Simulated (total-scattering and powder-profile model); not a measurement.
# Pair distribution function of CrO₂

CrO₂ in the tetragonal space group P4₂/mnm; a = 4.421 Å and c = 2.917 Å. Total scattering of X-rays by this structure would give the G(r) below, computed and cut at Q = 20 Å⁻¹.

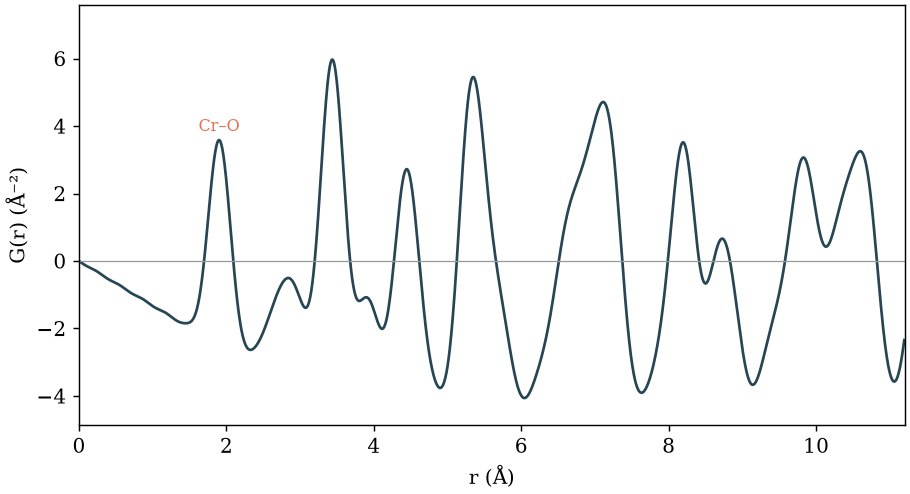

Cr–O pairs make the first peak, at 1.90 Å. In the structure Cr has six O neighbours at 1.88 to 1.92 Å. Next come O–O pairs at 2.49 Å. Below the first distance there are no pairs, so G(r) falls along −4πρ₀r, here with ρ₀ = 0.105 atoms/Å³. With X-rays a pair counts by the product of its electrons: Cr–Cr weighs 9.0 times as much as O–O.
